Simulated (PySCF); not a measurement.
**KLi (Lithium Potassium): r2SCAN/def2-TZVP**

What is the energy change on altering one bond length of KLi (Lithium Potassium) at r2SCAN/def2-TZVP? 

Program for the calculation: PySCF 2.14.0.

4 further runs of the same task are left out: 4 set aside as unsound or not needed.

## (1) The system as given

KLi: 2 atoms, total charge 0, spin state singlet. As SMILES, `[Li][K]`. The bond length is the measured one.

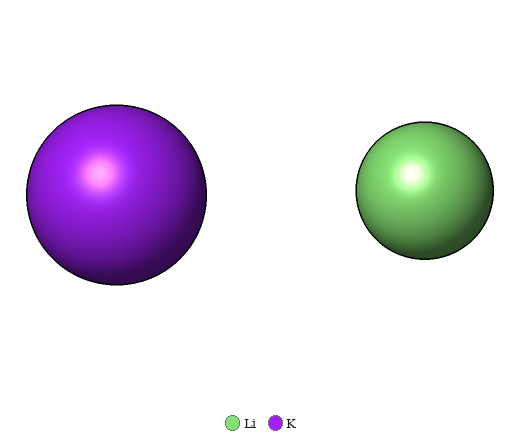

Viewed from a chosen angle; lithium green, potassium purple.

## (2) The energy at r2SCAN/def2-TZVP

job.py

```python
# Lithium Potassium
from pyscf import gto, dft

system = gto.Mole()
system.atom = '''
Li       0.000000       0.000000       0.000000
K        0.000000       0.000000       3.270000
'''
system.basis = 'def2-tzvp'
system.verbose = 4
system.max_memory = 1860
system.spin = 0
system.build()

mf = dft.RKS(system, xc='r2scan')
mf.grids.level = 5
mf.conv_tol = 1e-10
mf.kernel()
if not mf.converged:
    mf = mf.newton().run(mf.mo_coeff, mf.mo_occ)

e_tot = mf.e_tot
print('E = %.10f Eh' % e_tot)
```

On the command line:

```console
OMP_NUM_THREADS=1 python job.py
```

The program printed:

```text
PySCF version 2.14.0

[INPUT] num. atoms = 2
[INPUT] num. electrons = 22
[INPUT] charge = 0
[INPUT] spin (= nelec alpha-beta = 2S) = 0
[INPUT] symmetry False subgroup None
[INPUT] Mole.unit = angstrom
[INPUT] Symbol           X                Y                Z      unit          X                Y                Z       unit  Magmom
[INPUT]  1 Li     0.000000000000   0.000000000000   0.000000000000 AA    0.000000000000   0.000000000000   0.000000000000 Bohr   0.0
[INPUT]  2 K      0.000000000000   0.000000000000   3.270000000000 AA    0.000000000000   0.000000000000   6.179404427328 Bohr   0.0

nuclear repulsion = 9.22418991511926
number of shells = 21
number of NR pGTOs = 85
number of NR cGTOs = 47
basis = def2-tzvp
ecp = {}

******** <class 'pyscf.dft.rks.RKS'> ********
method = RKS
initial guess = minao
damping factor = 0
level_shift factor = 0
DIIS = <class 'pyscf.scf.diis.CDIIS'>
diis_start_cycle = 1
diis_space = 8
diis_damp = 0
SCF conv_tol = 1e-10
SCF conv_tol_grad = None
SCF max_cycles = 50
direct_scf = True
direct_scf_tol = 1e-13
XC library pyscf.dft.libxc version 7.0.0
    S. Lehtola, C. Steigemann, M. J.T. Oliveira, and M. A.L. Marques.,  SoftwareX 7, 1–5 (2018)
XC functionals = r2scan
    J. W. Furness, A. D. Kaplan, J. Ning, J. P. Perdew, and J. Sun.,  J. Phys. Chem. Lett. 11, 8208-8215 (2020)
    J. W. Furness, A. D. Kaplan, J. Ning, J. P. Perdew, and J. Sun.,  J. Phys. Chem. Lett. 11, 9248-9248 (2020)
    J. W. Furness, A. D. Kaplan, J. Ning, J. P. Perdew, and J. Sun.,  J. Phys. Chem. Lett. 11, 8208-8215 (2020)
    J. W. Furness, A. D. Kaplan, J. Ning, J. P. Perdew, and J. Sun.,  J. Phys. Chem. Lett. 11, 9248-9248 (2020)
radial grids:
    Treutler-Ahlrichs [JCP 102, 346 (1995); DOI:10.1063/1.469408] (M4) radial grids

becke partition: Becke, JCP 88, 2547 (1988); DOI:10.1063/1.454033
pruning grids: <function nwchem_prune>
grids dens level: 5
symmetrized grids: False
atomic radii adjust function: <function treutler_atomic_radii_adjust>
small_rho_cutoff = 0
Set gradient conv threshold to 1e-05
Initial guess from minao.
tot grids = 84728
init E= -607.335175323496
  HOMO = -0.129583792581856  LUMO = -0.0683591218734989  gap/eV = 1.66601
cycle= 1 E= -607.364558191715  delta_E= -0.0294  |g|= 0.0935  |ddm|= 0.935
  HOMO = -0.0875252680890686  LUMO = -0.0438996386953416  gap/eV = 1.18711
cycle= 2 E= -607.360677567942  delta_E= 0.00388  |g|= 0.12  |ddm|= 0.601
  HOMO = -0.101348156694462  LUMO = -0.0501153984095453  gap/eV = 1.39411
cycle= 3 E= -607.369972990635  delta_E= -0.0093  |g|= 0.00973  |ddm|=  0.4
  HOMO = -0.102830510300377  LUMO = -0.0524754239537195  gap/eV = 1.37023
cycle= 4 E= -607.370089103145  delta_E= -0.000116  |g|= 0.00393  |ddm|= 0.0792
  HOMO = -0.103077152674572  LUMO = -0.052772359835938  gap/eV = 1.36886
cycle= 5 E= -607.370111871589  delta_E= -2.28e-05  |g|= 0.000524  |ddm|= 0.0269
  HOMO = -0.103113506066679  LUMO = -0.0529219708063984  gap/eV = 1.36578
cycle= 6 E= -607.370112071788  delta_E= -2e-07  |g|= 0.000159  |ddm|= 0.00218
  HOMO = -0.103157581952665  LUMO = -0.0529842911853464  gap/eV = 1.36528
cycle= 7 E= -607.3701120887  delta_E= -1.69e-08  |g|= 5.35e-05  |ddm|= 0.000793
  HOMO = -0.103173406601831  LUMO = -0.0530022686690899  gap/eV = 1.36523
cycle= 8 E= -607.370112093205  delta_E= -4.5e-09  |g|= 6.17e-06  |ddm|= 0.000403
  HOMO = -0.103173234699774  LUMO = -0.0530046268744364  gap/eV = 1.36516
cycle= 9 E= -607.370112093294  delta_E= -8.87e-11  |g|= 9.3e-07  |ddm|= 8.17e-05
  HOMO = -0.103173425138216  LUMO = -0.0530047517989995  gap/eV = 1.36516
Extra cycle  E= -607.370112093295  delta_E= -1.25e-12  |g|= 7.46e-07  |ddm|= 1.19e-05
converged SCF energy = -607.370112093295
E = -607.3701120933 Eh
```

Run time: 1.8 s. Hardware: 1 thread of AMD EPYC 9R45 (Zen 5), shared host; peak memory 0.27 GiB.

## (3) The distorted shape

run.py

```python
from pyscf import gto, dft

mol = gto.Mole()
mol.atom = 'Li 0.000000 0.000000 -0.981000; K 0.000000 0.000000 3.270000'
mol.verbose = 3
mol.basis = 'def2-tzvp'
mol.max_memory = 1860
mol.spin = 0
mol.build()

mf = dft.RKS(mol)
mf.xc = 'r2scan'
mf.conv_tol = 1e-10
mf.grids.level = 5
mf.kernel()
if not mf.converged:
    mf = mf.newton().run(mf.mo_coeff, mf.mo_occ)

energy = mf.e_tot
print('E(%s) = %.9f' % ('R2SCAN', energy))
```

On the command line:

```console
OMP_NUM_THREADS=1 python run.py
```

The program printed:

```text
converged SCF energy = -607.363949431815
E(R2SCAN) = -607.363949432
```

It took 2 s on 1 thread of AMD EPYC 9R45 (Zen 5), shared host; peak memory 0.27 GiB.

## (4) What came out

Level: r2SCAN/def2-TZVP.

| quantity | value |
| --- | --- |
| first shape: total energy | -607.37011 Eh |
| first shape: dipole moment | 3.42 D |
| first shape: HOMO energy | -2.81 eV |
| first shape: LUMO energy | -1.44 eV |
| first shape: HOMO–LUMO gap | 1.37 eV |
| distorted shape: total energy | -607.36395 Eh |
| distorted shape: dipole moment | 4.08 D |
| distorted shape: HOMO energy | -2.66 eV |
| distorted shape: LUMO energy | -1.77 eV |
| distorted shape: HOMO–LUMO gap | 0.90 eV |
| energy change with the Li1–K2 bond stretched from 3.270 to 4.251 Å | 0.168 eV |

**Reading.** With the Li1–K2 bond stretched from 3.270 to 4.251 Å the energy rises by 0.17 eV (3.9 kcal/mol). The first shape isn't relaxed at this level, so the change isn't measured from a minimum.
